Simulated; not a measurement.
# C₂F₂GeN₂O₂: single points with varied inputs

How do the results and run time of C₂F₂GeN₂O₂ respond when the settings are drawn wide?

Method: the settings change from run to run; program: unnamed code, Gaussian basis.

**1. The geometry**

An earlier PBE0-D4 in a triple-zeta def2 set relaxation fixed the geometry.

SMILES `O=C=[N][Ge]([F])([F])[N]=C=O`, 9 atoms, charge 0, spin multiplicity 1.

Atoms are counted from 1 here; the program's logs count them from 0.

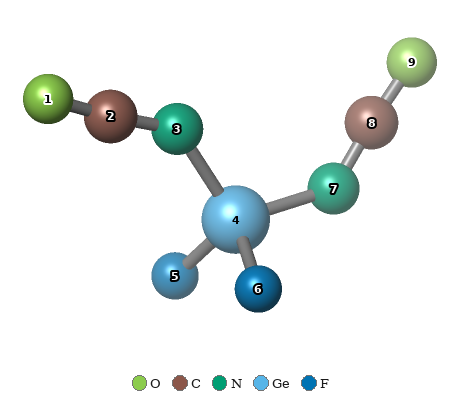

The geometry (colours as in the key); atoms are numbered from 1 in the order of the file.

**2. r2SCAN/aug-pcseg-2**

Set apart from the defaults: D3(BJ) with three-body dispersion, high accuracy.

in.yaml

```yaml
crystal:
  periodic: [false, false, false]
  atoms:
    - {symbol: O, position_ang: [-0.772644, 1.019433, -3.297263]}
    - {symbol: C, position_ang: [-0.524256, 0.613188, -2.243667]}
    - {symbol: N, position_ang: [-0.271843, 0.102248, -1.177838]}
    - {symbol: Ge, position_ang: [0.105379, 0.654073, 0.480293]}
    - {symbol: F, position_ang: [-1.170147, 1.601519, 1.095393]}
    - {symbol: F, position_ang: [1.479032, 1.662139, 0.472902]}
    - {symbol: N, position_ang: [0.395923, -0.710702, 1.585206]}
    - {symbol: C, position_ang: [0.407939, -1.916059, 1.522142]}
    - {symbol: O, position_ang: [0.439216, -3.072139, 1.545632]}
basis:
  gaussian: {orbitals: aug-pcseg-2}
hamiltonian: {xc: {name: r2SCAN}, dispersion: d3bjatm}
accuracy: high
```

Command:

```bash
$ dft run in.yaml --threads 4 --pin off --events-out ev --progress --plain --max-ram 11315MiB
```

Output:

```text
Functional definition: r2SCAN
  name "r2SCAN"
  cite "Furness, Kaplan, Ning, Perdew & Sun, J. Phys. Chem. Lett. 11, 8208 (2020) doi:10.1021/acs.jpclett.0c02405"
  cite "Furness, Kaplan, Ning, Perdew & Sun, J. Phys. Chem. Lett. 11, 9248 (2020) doi:10.1021/acs.jpclett.0c03077"
  parent r2scan
  parameter k0 = 0.174
  parameter k1 = 0.065
  parameter a1 = 4.9479
  exchange = r2scan_x(k0 = k0, k1 = k1, a1 = a1)
  correlation = r2scan_c
6333 factors; integrals over basis functions are off by at most 5.1e-9 eV
mean field evaluation 1: about -71088.0355 eV, gradient 9.9e1 eV
mean field evaluation 2: about -71067.4042 eV, gradient 1.4e2 eV
mean field evaluation 4: about -71103.3835 eV, gradient 9.4e0 eV
mean field evaluation 8: about -71103.5789 eV, gradient 2.8e-1 eV
mean field evaluation 16: about -71103.5790 eV, gradient 1.3e-4 eV
mean field -71103.57901228 eV, -2613.0083329643 hartree, gradient 3.6e-8 eV, S^2 0.000000; 0 other end points of the search recorded, 0 dependent functions left out
reference -71103.57901519 eV, -2613.0083330714 hartree; 46, 46 occupied and 381, 381 virtual orbitals, 6333 factors
Total energy: -71103.64294112 eV, -2613.0106823060 hartree
```

Run time: 72 s. Hardware: 4 threads of Arm Neoverse V2, shared host; peak memory 6.5 GiB.

**3. SVWN5/def2-TZVPD**

This run has charge +1, multiplicity 2, high accuracy.

Changes to in.yaml since step 2:

```diff
@@ -13,4 +13,7 @@
 basis:
-  gaussian: {orbitals: aug-pcseg-2}
-hamiltonian: {xc: {name: r2SCAN}, dispersion: d3bjatm}
+  gaussian: {orbitals: def2-TZVPD}
+total_charge: 1
+magnetization: {spin_polarized: true, initial_magnetization: 1}
+hamiltonian: {xc: {name: SVWN5}}
 accuracy: high
+output: {forces: true}
```

Same command.

Output, cut to the lines that bear on the results:

```text
Functional definition: SVWN5
  name "SVWN5"
  cite "Dirac, Proc. Camb. Phil. Soc. 26, 376 (1930) doi:10.1017/S0305004100016108"
  cite "Slater, Phys. Rev. 81, 385 (1951) doi:10.1103/PhysRev.81.385"
  cite "Vosko, Wilk & Nusair, Can. J. Phys. 58, 1200 (1980) doi:10.1139/p80-159"
[...]
5551 factors; integrals over basis functions are off by at most 5.3e-8 eV
[...]
mean field -70908.29355655 eV, -2605.8317248356 hartree, gradient 2.3e-8 eV, S^2 0.752724; 8 other end points of the search recorded, 0 dependent functions left out
[...]
reference -70908.29356429 eV, -2605.8317251198 hartree; 46, 45 occupied and 316, 317 virtual orbitals, 5551 factors
Total energy: -70908.29356429 eV, -2605.8317251198 hartree
Atom 0 at    -0.772644     1.019433    -3.297263 Å, force     0.003317    -0.004564     0.014801 eV/Å
Atom 1 at    -0.524256     0.613188    -2.243667 Å, force    -0.277095     0.451526    -1.175814 eV/Å
Atom 2 at    -0.271843     0.102248    -1.177838 Å, force     0.159688    -0.627590     0.653622 eV/Å
Atom 3 at     0.105379     0.654073     0.480293 Å, force     0.118615     1.982800     0.698286 eV/Å
Atom 4 at    -1.170147     1.601519     1.095393 Å, force     0.315313    -0.569953    -0.286087 eV/Å
Atom 5 at     1.479032     1.662139     0.472902 Å, force    -0.386096    -0.586743    -0.120928 eV/Å
Atom 6 at     0.395923    -0.710702     1.585206 Å, force     0.011686     0.720004     0.104743 eV/Å
Atom 7 at     0.407939    -1.916059     1.522142 Å, force     0.050304    -1.343023     0.097056 eV/Å
Atom 8 at     0.439216    -3.072139     1.545632 Å, force     0.004269    -0.022458     0.014322 eV/Å
Dipole moment:    -0.060635    -0.679247    -0.327027 e Å
```

Run time: 58 s. Hardware: 4 threads of Arm Neoverse V2, shared host; peak memory 4.1 GiB.

Largest force 2.106 eV/Å, ⟨S²⟩ 0.753.

**4. B2PLYP/aug-cc-pVDZ**

Options: atoms shaken by 0.15 Å, high accuracy.

in.yaml

```yaml
crystal:
  periodic: [false, false, false]
  atoms:
    - {symbol: O, position_ang: [-0.808410, 0.725415, -3.185378]}
    - {symbol: C, position_ang: [-0.404658, 0.512865, -2.029288]}
    - {symbol: N, position_ang: [-0.470713, 0.065841, -1.076732]}
    - {symbol: Ge, position_ang: [0.127592, 0.619444, 0.557960]}
    - {symbol: F, position_ang: [-1.110836, 1.475915, 1.139619]}
    - {symbol: F, position_ang: [1.509102, 1.478807, 0.326756]}
    - {symbol: N, position_ang: [0.221915, -1.040236, 1.910669]}
    - {symbol: C, position_ang: [0.349617, -2.093943, 1.433051]}
    - {symbol: O, position_ang: [0.427435, -3.079924, 1.722993]}
basis:
  gaussian: {orbitals: aug-cc-pVDZ}
hamiltonian: {xc: {name: B2PLYP}}
accuracy: high
```

Launched as before.

Output, cut to the lines that bear on the results:

```text
Functional definition: B2PLYP
  name "B2PLYP"
  cite "Grimme, J. Chem. Phys. 124, 034108 (2006) doi:10.1063/1.2148954"
  cite "Becke, Phys. Rev. A 38, 3098 (1988) doi:10.1103/PhysRevA.38.3098"
  cite "Lee, Yang & Parr, Phys. Rev. B 37, 785 (1988) doi:10.1103/PhysRevB.37.785"
[...]
4305 factors; integrals over basis functions are off by at most 4.4e-9 eV
[...]
mean field -71062.38291714 eV, -2611.4944043916 hartree, gradient 2.6e-8 eV, S^2 0.000000; 0 other end points of the search recorded, 0 dependent functions left out
17 core orbitals not correlated: weight in the atoms' cores, before any rotation towards them, 1.000 or more for the frozen orbitals, at most 0.000 for the correlated occupied ones
reference -71062.38295223 eV, -2611.4944056812 hartree; 29, 29 occupied and 174, 174 virtual orbitals, 4305 factors
second order -49.07464866 eV of doubles, -0.00000000 eV of singles
Total energy: -71075.63310737 eV, -2611.9813399013 hartree
```

It took 28 s on 4 threads of Arm Neoverse V2, shared host; peak memory 1.7 GiB.

**5. revPBE/cc-pVTZ**

This run has charge -1, multiplicity 2, restricted open-shell orbitals, atoms shaken by 0.08 Å, a grid of angular degree 23, D3(BJ) with three-body dispersion.

in.yaml

```yaml
crystal:
  periodic: [false, false, false]
  atoms:
    - {symbol: O, position_ang: [-0.601655, 0.923955, -3.305173]}
    - {symbol: C, position_ang: [-0.506877, 0.778711, -2.156377]}
    - {symbol: N, position_ang: [-0.319308, 0.075218, -1.093877]}
    - {symbol: Ge, position_ang: [0.090843, 0.593595, 0.516317]}
    - {symbol: F, position_ang: [-1.163191, 1.459625, 1.174697]}
    - {symbol: F, position_ang: [1.639095, 1.682081, 0.455826]}
    - {symbol: N, position_ang: [0.302217, -0.668137, 1.641248]}
    - {symbol: C, position_ang: [0.324178, -1.937446, 1.634128]}
    - {symbol: O, position_ang: [0.426475, -3.037671, 1.612479]}
basis:
  gaussian: {orbitals: cc-pVTZ, final_grid: {core_spheres: 8, valence_spheres: 7, degree: 23}}
total_charge: -1
magnetization: {spin_polarized: false, initial_magnetization: 1}
hamiltonian: {xc: {name: revPBE}, dispersion: d3bjatm}
```

The command is unchanged.

Output, cut to the lines that bear on the results:

```text
Functional definition: revPBE
  name "revPBE"
  cite "Zhang & Yang, Phys. Rev. Lett. 80, 890 (1998) doi:10.1103/PhysRevLett.80.890"
  cite "Perdew, Burke & Ernzerhof, Phys. Rev. Lett. 77, 3865 (1996) doi:10.1103/PhysRevLett.77.3865"
[...]
1661 factors; their error is unknown
[...]
mean field -71099.59754817 eV, -2612.8620168573 hartree, gradient 3.1e-5 eV, S^2 0.750000; 8 other end points of the search recorded, 0 dependent functions left out
reference -71099.59760158 eV, -2612.8620188197 hartree; 47, 46 occupied and 236, 237 virtual orbitals, 1661 factors
Total energy: -71100.12137239 eV, -2612.8812670423 hartree
```

It took 22 s on 4 threads of Arm Neoverse V2, shared host; peak memory 0.66 GiB.

**6. SPW92/pcseg-2**

Options: a grid of angular degree 11.

in.yaml

```yaml
crystal:
  periodic: [false, false, false]
  atoms:
    - {symbol: O, position_ang: [-0.772644, 1.019433, -3.297263]}
    - {symbol: C, position_ang: [-0.524256, 0.613188, -2.243667]}
    - {symbol: N, position_ang: [-0.271843, 0.102248, -1.177838]}
    - {symbol: Ge, position_ang: [0.105379, 0.654073, 0.480293]}
    - {symbol: F, position_ang: [-1.170147, 1.601519, 1.095393]}
    - {symbol: F, position_ang: [1.479032, 1.662139, 0.472902]}
    - {symbol: N, position_ang: [0.395923, -0.710702, 1.585206]}
    - {symbol: C, position_ang: [0.407939, -1.916059, 1.522142]}
    - {symbol: O, position_ang: [0.439216, -3.072139, 1.545632]}
basis:
  gaussian: {orbitals: pcseg-2, final_grid: {core_spheres: 5, valence_spheres: 4, degree: 11}}
hamiltonian: {xc: {name: SPW92}}
output: {forces: true}
```

Launched as before.

Output, cut to the lines that bear on the results:

```text
Functional definition: SPW92
  name "SPW92"
  cite "Dirac, Proc. Camb. Phil. Soc. 26, 376 (1930) doi:10.1017/S0305004100016108"
  cite "Slater, Phys. Rev. 81, 385 (1951) doi:10.1103/PhysRev.81.385"
  cite "Perdew & Wang, Phys. Rev. B 45, 13244 (1992) doi:10.1103/PhysRevB.45.13244"
[...]
1614 factors; their error is unknown
[...]
mean field -70919.89937206 eV, -2606.2582306887 hartree, gradient 1.6e-5 eV, S^2 0.000000; 0 other end points of the search recorded, 0 dependent functions left out
[...]
reference -70919.89943360 eV, -2606.2582329503 hartree; 46, 46 occupied and 237, 237 virtual orbitals, 1614 factors
Total energy: -70919.89943360 eV, -2606.2582329503 hartree
Atom 0 at    -0.772644     1.019433    -3.297263 Å, force    -0.131081     0.298820    -0.568394 eV/Å
Atom 1 at    -0.524256     0.613188    -2.243667 Å, force     0.042473    -0.116391     0.196362 eV/Å
Atom 2 at    -0.271843     0.102248    -1.177838 Å, force     0.123176    -0.079247     0.536369 eV/Å
Atom 3 at     0.105379     0.654073     0.480293 Å, force    -0.003305    -0.067766    -0.038496 eV/Å
Atom 4 at    -1.170147     1.601519     1.095393 Å, force    -0.022856    -0.100700     0.035197 eV/Å
Atom 5 at     1.479032     1.662139     0.472902 Å, force     0.040084    -0.092552     0.016855 eV/Å
Atom 6 at     0.395923    -0.710702     1.585206 Å, force    -0.084369     0.618699    -0.296140 eV/Å
Atom 7 at     0.407939    -1.916059     1.522142 Å, force    -0.021494     0.328232    -0.050954 eV/Å
Atom 8 at     0.439216    -3.072139     1.545632 Å, force     0.057372    -0.789095     0.169201 eV/Å
Dipole moment:    -0.004870    -0.123308    -0.032256 e Å
```

It took 3.1 s on 4 threads of Arm Neoverse V2, shared host; peak memory 0.84 GiB.

Largest force 0.809 eV/Å, dipole 0.61 D.

(Continued in part 2 of 2.)
